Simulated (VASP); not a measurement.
# SrO: optical spectrum, part 3 of 3

Wanted: where SrO absorbs light, and how strongly it screens. The cell is of the rock-salt type, one of the forms listed for this formula. The start is a cell from a database of measured crystal structures.

VASP 6.6.1, plane waves and PAW; the level of theory is named at each step.

So far, mean electronic dielectric tensor with local fields: step 4 (static response with local fields) 3.82.

The database entry behind the starting cell differs from later determinations by our own check (about 0.5 % short), so it need not match the best structure at ambient conditions.

## 5. Spectrum at LDA

This step: LDA; plane waves and PAW (Sr_sv, O) (VASP 6.6.1).

The spectrum is made again with LDA.

The input, INCAR:

```
SYSTEM = SrO
PREC = Accurate
ENCUT = 520
EDIFF = 1E-07
NELM = 100
ISMEAR = 0
SIGMA = 0.05
LREAL = .FALSE.
ALGO = Normal
GGA = CA
NBANDS = 24
LWAVE = .FALSE.
LCHARG = .FALSE.
KPAR = 4
LOPTICS = .TRUE.
NEDOS = 2000
CSHIFT = 0.15
```

The input, POSCAR:

```
SrO
1.0
    0.0000000000      2.5663000000      2.5663000000
    2.5663000000      0.0000000000      2.5663000000
    2.5663000000      2.5663000000      0.0000000000
Sr O
1 1
Direct
    0.5000000000      0.5000000000      0.5000000000
    0.0000000000      0.0000000000      0.0000000000
```

The input, KPOINTS:

```
Automatic mesh
0
Gamma
12 12 12
0 0 0
```

PAW data sets: Sr_sv and O (PBE family, release 64).

Started as:

```sh
> mpirun -np 4 vasp_std
```

Output:

```text
[banner, memory and clock lines left out]
running    4 mpi-ranks, on    1 nodes
 distrk:  each k-point on    1 cores,    4 groups
 distr:  one band on    1 cores,    1 groups

 POSCAR found type information on POSCAR SrO
 POSCAR found :  2 types and       2 ions
|                                                                             |
|               ----> ADVICE to this user running VASP <----                  |
|                                                                             |
|     You enforced a specific xc type in the INCAR file but a different       |
|     [... a line on the potential file left out ...]
|     I HOPE YOU KNOW WHAT YOU ARE DOING!                                     |
|                                                                             |

 LDA part: xc-table for (Slater(with rela. corr.)+CA(PZ))
 , standard interpolation
 POSCAR, INCAR and KPOINTS ok, starting setup
 FFT: planning ... GRIDC
 FFT: planning ... GRID_SOFT
 FFT: planning ... GRID
 WAVECAR not read
 entering main loop
       N       E                     dE             d eps       ncg     rms          rms(c)
DAV:   1     0.626081574615E+02    0.62608E+02   -0.69811E+03  3464   0.630E+02
DAV:   2    -0.125362468940E+02   -0.75144E+02   -0.71298E+02  4368   0.169E+02
DAV:   3    -0.154144595613E+02   -0.28782E+01   -0.28380E+01  5168   0.252E+01
DAV:   4    -0.154827585954E+02   -0.68299E-01   -0.68286E-01  3840   0.282E+00
DAV:   5    -0.154834837547E+02   -0.72516E-03   -0.72513E-03  4328   0.277E-01    0.176E+01
DAV:   6    -0.136703452179E+02    0.18131E+01   -0.21988E+00  3760   0.116E+01    0.212E+01
DAV:   7    -0.134952422400E+02    0.17510E+00   -0.15138E-01  3952   0.294E+00    0.125E+01
DAV:   8    -0.134458012426E+02    0.49441E-01   -0.16306E-01  4984   0.234E+00    0.530E-01
DAV:   9    -0.134461729277E+02   -0.37169E-03   -0.75167E-03  4024   0.329E-01    0.276E-01
DAV:  10    -0.134457958604E+02    0.37707E-03   -0.31241E-04  3864   0.144E-01    0.118E-01
DAV:  11    -0.134458020347E+02   -0.61743E-05   -0.61890E-05  4584   0.489E-02    0.310E-02
DAV:  12    -0.134458048494E+02   -0.28147E-05   -0.43223E-06  4256   0.128E-02    0.830E-03
DAV:  13    -0.134458046770E+02    0.17242E-06   -0.29045E-07  4000   0.366E-03    0.227E-03
DAV:  14    -0.134458046892E+02   -0.12222E-07   -0.29328E-08  3608   0.109E-03
   1 F= -.13445805E+02 E0= -.13445805E+02  d E =-.134343E-10
 optical routines
 imaginary and real dielectric function
 recalculating local potential from charge density
 direction            1
 direction            2
 direction            3
```

Wall time 16 s (4 MPI ranks of Intel Xeon Platinum 8488C (Sapphire Rapids), shared host); peak memory 0.88 GiB; 60 s of CPU time.

Parts of OUTCAR (step 5):

```text
   NELECT =      16.0000    total number of electrons

 E-fermi :   1.4747

 k-point     1 :       0.0000    0.0000    0.0000
  band No.  band energies     occupation
    ...
      4     -12.4870      2.00000
      5     -12.4870      2.00000
      6       1.2803      2.00000
      7       1.2803      2.00000
      8       1.2803      2.00000
      9       5.1169      0.00000
     10       7.3975      0.00000
     11       7.3975      0.00000
     12       7.3975      0.00000
     13       9.6367      0.00000
    ...

  Total       -0.6462668     -0.6462668     -0.6462668     -0.0000000     -0.0000000     -0.0000000
  in kB      -30.6316342    -30.6316342    -30.6316342     -0.0000000     -0.0000000     -0.0000000
  external PRESSURE =     -30.6316342 kB  Pullay stress =       0.0000000 kB

  FREE ENERGIE OF THE ION-ELECTRON SYSTEM (eV)
  ---------------------------------------------------
  free  energy   TOTEN  =       -13.4458046892 eV

  energy  without entropy=      -13.4458046892  energy(sigma->0) =      -13.44580469

 plasma frequency squared (from intraband transitions) (eV^2)
  --------------------------------------------------------------------------------------
       0.000      -0.000       0.000
      -0.000       0.000      -0.000
       0.000      -0.000       0.000

[... 9 parts as in an earlier step ...]

[... 8 further parts left out ...]
```

The PAW data sets were made with PBE, though LDA sets exist; this is a small mismatch.

Numbers from this step:

| Quantity | Value |
| --- | --- |
| free energy (TOTEN) | -13.45 eV |
| Fermi energy | 1.475 eV |
| pressure | -3.063 GPa |
| gap on the k-mesh | 3.095 eV |
| least direct gap on the k-mesh | 3.175 eV |

The imaginary dielectric function, xx has structure finer than the step of the table below, so its rows give means over 1 eV, whole bins alone (the curve runs from 0 to 25.0 eV). Peaks (eV: height): 7.4: 3.89, 9.3: 5.33, 13.2: 1.79, 23.1: 3.35.

Absorption under the direct gap is the tail of the CSHIFT broadening, and fine structure depends on the mesh. The imaginary dielectric function, xx by photon energy; means over each step:

| photon energy (eV) | imaginary dielectric function, xx |
| --- | --- |
| 1 | 0.0206 |
| 2 | 0.0573 |
| 3 | 0.365 |
| 4 | 1.59 |
| 5 | 2.25 |
| 6 | 2.84 |
| 7 | 3.38 |
| 8 | 3.46 |
| 9 | 3.99 |
| 10 | 3.78 |
| 11 | 2.46 |
| 12 | 1.30 |
| 13 | 1.31 |
| 14 | 1.33 |
| 15 | 0.776 |
| 16 | 0.477 |
| 17 | 1.05 |
| 18 | 1.57 |
| 19 | 1.77 |
| 20 | 1.64 |
| 21 | 1.80 |
| 22 | 2.09 |
| 23 | 2.98 |
| 24 | 2.57 |

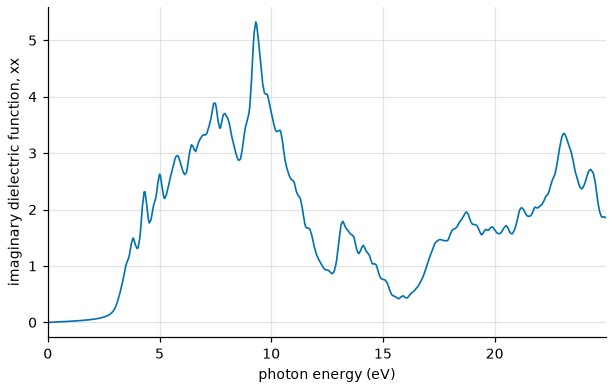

Imaginary dielectric function, xx against photon energy.

The real dielectric function, xx by photon energy:

```
photon energy (eV)  real dielectric function, xx
                 0                          4.06
                 1                          4.12
                 2                          4.35
                 3                          5.04
                 4                          5.13
                 5                          4.63
                 6                          3.92
                 7                          3.63
                 8                          2.53
                 9                          3.11
                10                         0.392
                11                       -0.0343
                12                        0.0887
                13                          1.49
                14                         0.803
                15                         0.754
                16                          1.41
                17                          2.14
                18                          1.91
                19                          1.33
                20                          1.30
                21                          1.65
                22                          1.42
                23                          1.08
                24                        0.0377
```

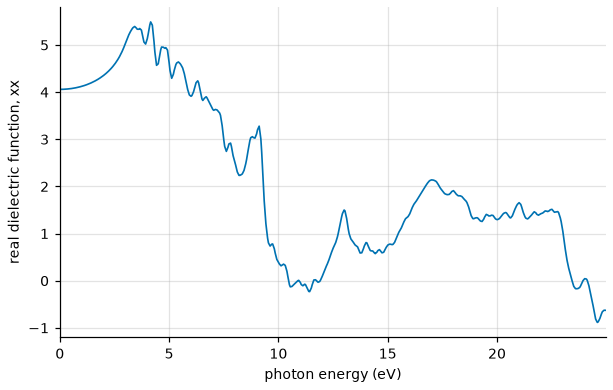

Real dielectric function, xx, plotted against photon energy.

## 6. Outcome

```json
{
 "PBE, independent particles": "eps xx at zero frequency 3.92, centre of weight of eps2 xx, over the range kept, at 13.48 eV, mesh 12×12×12",
 "LDA, independent particles": "eps xx at zero frequency 4.06, centre of weight of eps2 xx, over the range kept, at 13.31 eV, mesh 12×12×12",
 "PBE, with local fields": "eps 3.82, 3.82, 3.82"
}
```

In words: Local fields, and the bands above those summed, take the mean static value from 3.92 to 3.82. Excitons and quasiparticle shifts are absent, so the onset can't be set against measurement and its shape can differ. Spin-orbit coupling is left out; with Sr in the cell it can split or shift band edges, by an amount that depends on which atoms form them and isn't tested here. The given cell is kept, although it stands at +3.9 GPa at PBE and ENCUT = 520 eV, which holds the mismatch of the given cell with this functional and any basis-set error.

[Lines on the potential files, build, host, timing and source positions are cut from VASP's logs without a mark.]

[Logs are printed without paths, hosts, clocks, repeated set-up lines and the standing remarks that a program may print on its own settings, such as how far it seeks lower states.]

[Hosts, paths, dates, database ids (printed as entryN), source tags and the programs' standing remarks are cut or masked in the printed files.]
